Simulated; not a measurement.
# Optical response of a layer of TiSeS (model structure), part 2 of 2

Aim: how much light one layer of TiSeS (model structure) absorbs, and at which energies. The structure is a model built here, which may or may not match a known phase.

DFT, PBE, plane-wave PAW, default files, scalar-relativistic, independent-particle optical response without local fields.

So far: Set-up; Relaxation.

## (3) Ground state and bands

First the ground state: is it a metal or has it a gap?

This step: DFT, PBE, plane-wave PAW, default files, scalar-relativistic, ground state.

Contents of input.yaml:

```yaml
crystal:
  lattice:
    - [3.472898823, 0.0, 0.0]
    - [-1.7364494115, 3.0076186055, 0.0]
    - [0.0, 0.0, 29.7220332489]
  atoms:
    - { symbol: Se, position: [0.6666666667, 0.3333333333, 0.2691717596] }
    - { symbol: Ti, position: [0.3333333333, 0.6666666667, 0.323954876] }
    - { symbol: S, position: [0.0, 0.0, 0.3690101792] }
  periodic: [true, true, false]
kpoints:
  mp_grid: { grid: [9, 9, 1] }
  band_path:
    path:
      - [0.0, 0.0, 0.0]
      - [0.5, 0.0, 0.0]
      - [0.33333333, 0.33333333, 0.0]
      - [0.0, 0.0, 0.0]
    npoints: 20
scf:
  occupations: { method: fermi_dirac, width: 0.05 }
  n_extra_bands: 7
hamiltonian:
  xc: pbe
  pseudopotentials: { kind: paw }
output:
  forces: true
  stress: true
  populations: true
  write_bands: true
  write_density: true
  write_potential: true
  elf: true
  volumetric_format: npy
```

The run is started by

```console
dft run input.yaml --threads 4 --pin off --max-ram 8192MiB --backend cpu --events-out ev --progress --plain --runs-dir out
```

Numbers of over 12 decimals in the logs are rounded to 6 here.

The log of the run:

```text
[...]
Crystal: 3 atoms, lattice volume = 310.451 Å³
Basis set: ecut = 420 eV, 6045 PW (Γ), exchange–correlation on 48×48×400 points (8 copies of the dense FFT grid, shifted against one another)
Bands: 24, of which v1, the nominal top of the filled ones, is band 17 counted from 1 (16 counted from 0)
Symmetry: 6 space group operations
[...]
k-points: 12 of 81 (time reversal used)
[...]
SCF iter   1: F=—  HF=-8874.477739 eV  |F-HF|=—  |Δ(HF+E_count)|=         —  Δρ=1.72e-3  dr2=1.12e-1  ethr=1.77e-3  ⟨swp⟩=12.8  Hψ=2064  notcnv=0
[...]
SCF iter   7: F=-8874.469474 eV  HF=-8874.469474 eV  |F-HF|=4.34e-8  |Δ(HF+E_count)|=   1.62e-6  Δρ=3.88e-6  dr2=6.58e-8  ethr=2.94e-10  ⟨swp⟩=23.4  Hψ=3197  notcnv=0
SCF 1 converged in 7 iterations: F = -8874.469474 eV  dr2 = 6.58e-8
[...]
NSCF: frozen V_eff on 61 k-points
WARN: The input density's exchange-correlation potential varies sharply where the density is thin. Do not read a vacuum level from v_tot or v_xc, or from such a field of the output density. On a cell that repeats whose density bears no net charge and no dipole along the vacuum's axis use v_es (v_loc + v_h of the components); under efield.dipole_correction with no amplitude use v_es + v_field, which holds any external [...]
SCF converged after 7 iterations
Free energy (F): -8874.469474 eV
[...]
Internal energy: -8874.463631 eV  (E = F + TS)
E sigma→0 (E₀):  -8874.466552 eV
Entropy (-TS):   -0.005843 eV (-1.948 meV/atom)
Fermi energy:    -5.455079 eV
[...]
--- Forces (eV/Å), atoms counted from 1 ---
  atom   1  Se     0.00000000    -0.00000000     0.00450855
  atom   2  Ti     0.00000000     0.00000000    -0.00724775
  atom   3  S      0.00000000     0.00000000     0.00270321
  max |Σ_I F_I| component: 3.60e-5 eV/Å
--- 2D stress c σ (N/m, compression-positive) ---
        0.023640       0.000000       0.000000
        0.000000       0.023640       0.000000
        0.000000       0.000000       0.000000
  P = ½ c Tr σ = 0.0236 N/m
--- Band table (eV; the first three rows and the last of 12) ---
  k-point 0: bands = [... 13 lower, -8.1643, -7.0133, -5.1189, -5.1189, -5.0386, -5.0386, -4.4608, -1.9438, ... 3 higher]
  k-point 1: bands = [... 13 lower, -8.1314, -6.7382, -6.2636, -5.7709, -4.8776, -4.4318, -4.1542, -2.4658, ... 3 higher]
  k-point 2: bands = [... 13 lower, -8.0836, -7.8686, -6.5558, -6.2978, -5.0633, -4.0716, -3.9493, -2.7846, ... 3 higher]
  k-point 11: bands = [... 13 lower, -9.4347, -8.2037, -7.9078, -7.7800, -4.3802, -4.0880, -3.9475, -2.6149, ... 3 higher]
  the weakly bound empty levels are not read free of the cell's end (no_gap_told)
--- Löwdin populations: 3 sites ---
  site symbol       q [e]
     0     Se     16.2684
     1     Ti     11.2431
     2      S      6.3337
  spilling = 0.004555 (of n_electrons = 34.000000)
```

Elapsed: 7.9 s, on 4 threads of AMD EPYC 7R43, shared host; peak memory 0.75 GiB; 30 s of CPU time.

Reading the cycles: dr2 is the Hartree energy of the density residual (eV), the measure of convergence; HF is the Harris–Foulkes estimate of the energy, which meets the free energy F at convergence.

This step gave:

| Item | Value |
| --- | --- |
| free energy | -8874.4695 eV |
| Fermi energy | -5.455 eV |
| electrons | 34 |
| symmetry operations | 6 |
| gap on the path | 0 eV |

There are states at the Fermi level within the smearing, so the occupations stay smeared and the carriers get a Drude term. The cell is left with forces up to 0.01 eV/Å after its relaxation.

The electronic bands at the labelled points (eV, zero at the Fermi level; # counts the bands kept):

| point | #4 | #5 | #6 | #7 | #8 | #9 | #10 | #11 |
| --- | --- | --- | --- | --- | --- | --- | --- | --- |
| Γ | -2.71 | -1.56 | 0.34 | 0.34 | 0.42 | 0.42 | 0.99 | 3.51 |
| M | -2.84 | -2.74 | -1.99 | -1.15 | 0.03 | 1.37 | 1.72 | 3.41 |
| K | -3.98 | -2.75 | -2.45 | -2.33 | 1.07 | 1.37 | 1.51 | 2.84 |
| Γ | -2.71 | -1.56 | 0.34 | 0.34 | 0.42 | 0.42 | 0.99 | 3.51 |

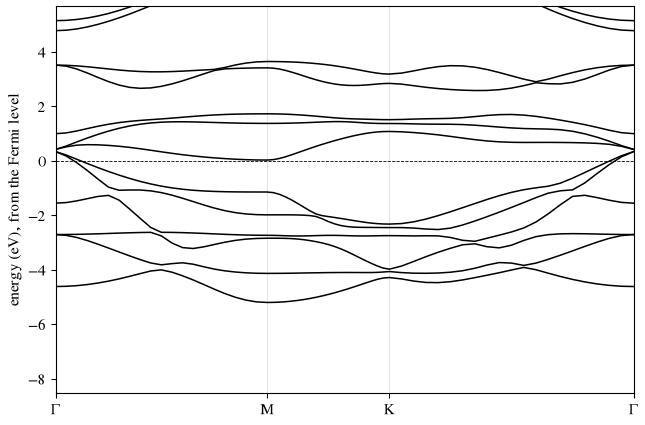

Electronic bands along the path.

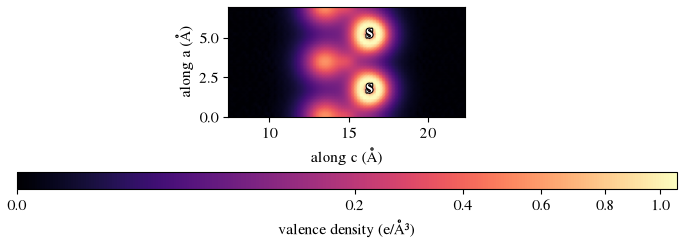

Valence density in the ca plane at fractional y = 0.000, with atoms of S within 0.2 Å of it. It is the smooth field of the valence electrons, not physical close to the nuclei. The map starts off the cell's origin, so that atoms lie inside it. The colour scale is stretched toward low values. The far vacuum is left out of the map.

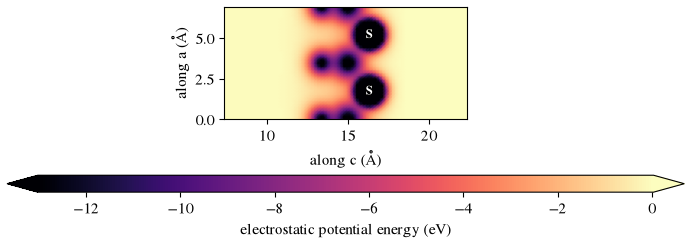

Electrostatic potential energy in the ca plane at fractional y = 0.000, with atoms of S within 0.2 Å of it. With pseudopotentials it is smooth inside the atoms' cores, unlike the true potential. The map starts off the cell's origin, so that atoms lie inside it. The far vacuum is left out of the map.

## (4) Spectrum

The spectrum is a sum over vertical transitions between filled and empty bands at the fixed density, so many empty bands are needed.

This step: DFT, PBE, plane-wave PAW, default files, scalar-relativistic, independent-particle optical response without local fields.

input.yaml, the sections that differ from step 3:

```yaml
kpoints:
  mp_grid: { grid: [12, 12, 1] }
scf:
  occupations: { method: fermi_dirac, width: 0.1 }
output:
  optics:
    e_range: [0, 10]
    de: 0.05
    sigma: 0.1
    drude_damping: 0.05
    nscf_kmesh: { grid: [21, 21, 1] }
    bands: { spectra_wanted_up_to: 10 }
# crystal, hamiltonian: as in step 3
```

The log of the run:

```text
[...]
Crystal: 3 atoms, lattice volume = 310.451 Å³
Basis set: ecut = 420 eV, 6045 PW (Γ)
Bands: 21, of which v1, the nominal top of the filled ones, is band 17 counted from 1 (16 counted from 0)
Symmetry: 6 space group operations
[...]
k-points: 19 of 144 (time reversal used)
[...]
SCF iter   1: F=—  HF=-8874.484387 eV  |F-HF|=—  |Δ(HF+E_count)|=         —  Δρ=1.71e-3  dr2=1.08e-1  ethr=1.77e-3  ⟨swp⟩=10.3  Hψ=2585  notcnv=0
[...]
SCF iter  11: F=-8874.475949 eV  HF=-8874.475949 eV  |F-HF|=5.64e-11  |Δ(HF+E_count)|=  1.76e-10  Δρ=3.05e-8  dr2=2.42e-12  ethr=1.00e-12  ⟨swp⟩=5.9  Hψ=1403  notcnv=0
SCF 1 converged in 11 iterations: F = -8874.475949 eV  dr2 = 2.42e-12
[...]
WARN: output.optics: on 4 of the rows wanted, those up to 10.000 eV, the energy-loss function is not bounded in the bands left out, and is left empty along some axis. In full: what the bands over the 54 summed would add to eps1, eps2 and the energy-loss function is held between a lower and an upper bound (6 Lanczos steps). eps1, eps2 and their loss function (loss_summed_bands) are given on every row as the summed ban [...]
SCF converged after 11 iterations
Free energy (F): -8874.475949 eV
[...]
Internal energy: -8874.453985 eV  (E = F + TS)
E sigma→0 (E₀):  -8874.464967 eV
Entropy (-TS):   -0.021964 eV (-7.321 meV/atom)
Fermi energy:    -5.509281 eV
[...]
--- Band table (eV; the first three rows and the last of 19) ---
  k-point 0: bands = [... 13 lower, -8.1639, -7.0146, -5.1207, -5.1207, -5.0375, -5.0375, -4.4594, -1.9437]
  k-point 1: bands = [... 13 lower, -8.1442, -6.8198, -5.9164, -5.6075, -4.8631, -4.5750, -4.2441, -2.2863]
  k-point 2: bands = [... 13 lower, -8.1023, -7.1155, -6.5334, -6.0663, -4.9483, -4.2042, -4.0217, -2.7372]
  k-point 18: bands = [... 13 lower, -9.4372, -8.2050, -7.9074, -7.7817, -4.3788, -4.0873, -3.9466, -2.6141]
  the weakly bound empty levels are not read free of the cell's end (no_gap_told)
```

The job ended after 83 s (4 threads; peak memory 1.9 GiB).

Numbers from this step:

```
strongest absorbance peak                           : 1.278 eV
peak absorbance                                     : 18.37 %
bands summed                                        : 54
spectra valid up to                                 : 15.90 eV
program's estimate of the k-sum error in Im epsilon : 0.1 %
electrons in the f-sum                              : 17.71
```

The absorbance of the free sheet, E ∥ x or y has structure finer than the step of the table below, so its rows give means over 0.5 eV, whole bins alone (the curve runs from 0.3 to 10 eV). Peaks (eV: height): 1.30: 18.1, 3.85: 16.4, 5.50: 10.9, 7.65: 8.51.

The absorbance of the free sheet, E ∥ x or y by photon energy; means over each step:

| photon energy (eV) | absorbance of the free sheet, E ∥ x or y (%) |
| --- | --- |
| 1.0 | 7.54 |
| 1.5 | 10.0 |
| 2.0 | 3.77 |
| 2.5 | 5.81 |
| 3.0 | 6.03 |
| 3.5 | 8.77 |
| 4.0 | 13.8 |
| 4.5 | 13.0 |
| 5.0 | 9.51 |
| 5.5 | 8.31 |
| 6.0 | 5.62 |
| 6.5 | 3.89 |
| 7.0 | 3.32 |
| 7.5 | 6.54 |
| 8.0 | 6.18 |
| 8.5 | 8.05 |
| 9.0 | 10.9 |
| 9.5 | 11.2 |

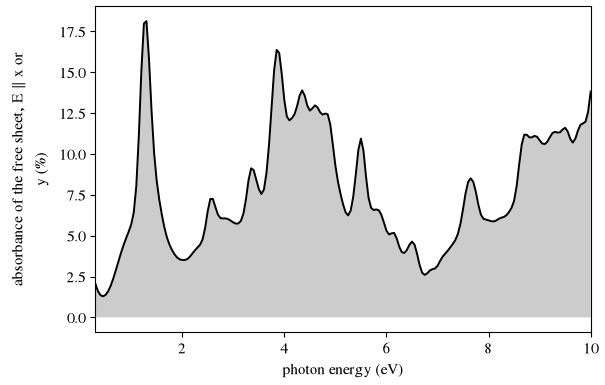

Absorbance of the free sheet, E ∥ x or y, plotted against photon energy.

The Im polarisability per area, E ∥ x or y has structure finer than the step of the table below, so its rows give means over 0.5 eV, whole bins alone (the curve runs from 0.3 to 10 eV). Peaks (eV: height): 1.25: 27.9, 3.85: 8.07.

Table of Im polarisability per area, E ∥ x or y by photon energy; means over each step:

| photon energy (eV) | Im polarisability per area, E ∥ x or y (Å) |
| --- | --- |
| 1.0 | 12.5 |
| 1.5 | 12.8 |
| 2.0 | 3.10 |
| 2.5 | 3.87 |
| 3.0 | 3.37 |
| 3.5 | 4.33 |
| 4.0 | 6.36 |
| 4.5 | 5.28 |
| 5.0 | 3.37 |
| 5.5 | 2.61 |
| 6.0 | 1.57 |
| 6.5 | 0.982 |
| 7.0 | 0.770 |
| 7.5 | 1.47 |
| 8.0 | 1.30 |
| 8.5 | 1.62 |
| 9.0 | 2.15 |
| 9.5 | 2.10 |

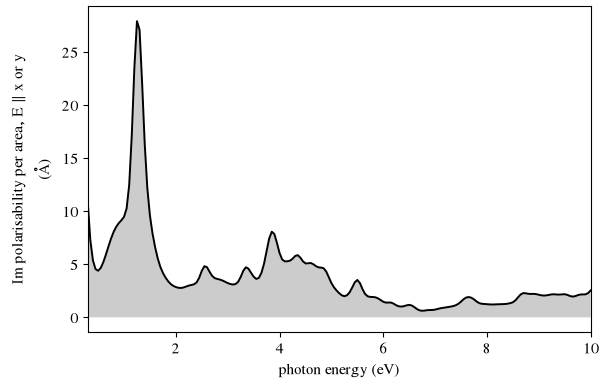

Im polarisability per area, E ∥ x or y against photon energy.

Re polarisability per area, E ∥ x or y against photon energy:

| photon energy (eV) | Re polarisability per area, E ∥ x or y (Å) |
| --- | --- |
| 1 | 11.1 |
| 2 | -0.542 |
| 3 | 1.51 |
| 4 | -0.722 |
| 5 | -2.81 |
| 6 | -1.61 |
| 7 | -0.0159 |
| 8 | 0.0759 |
| 9 | 0.0937 |
| 10 | 0.177 |

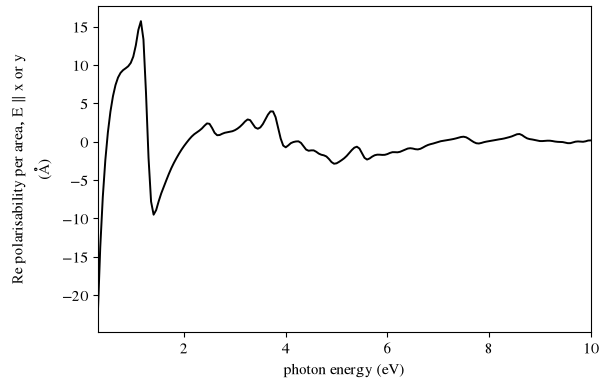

Re polarisability per area, E ∥ x or y, plotted against photon energy.

## (5) What came out

```
gap on the path           : 0 eV
strongest absorbance peak : 1.28 eV
peak absorbance           : 18.4 %
```

What this shows: At this level (PBE, independent particles) the TiSeS sheet is metallic or nearly so and absorbs 4.1 % of green light at normal incidence. In the base run the highest peak of the absorbance, the carriers’ rise at the lowest energies apart, is 18.4 % of normally incident light, at 1.28 eV (E ∥ x, up to 10 eV). The carriers' damping of 0.05 eV is typed, not computed; it shapes the response at the lowest energies. The run has no spin polarisation; magnetic order or correlation, untested here, could change the spectrum. In the base run the cell is 29.7 Å high, and the in-plane polarisability is (ε − 1) times that height over 4π; a run in another cell uses its own height. The Fermi-Dirac width of 0.1 eV acts as an electron temperature of 1200 K in the carriers' term.

[Logs are printed without paths, hosts, clocks, repeated set-up lines and the standing remarks that a program may print on its own settings, such as how far it seeks lower states.]

[Hosts, paths, dates, database ids (printed as entryN), source tags and the programs' standing remarks are cut or masked in the printed files.]
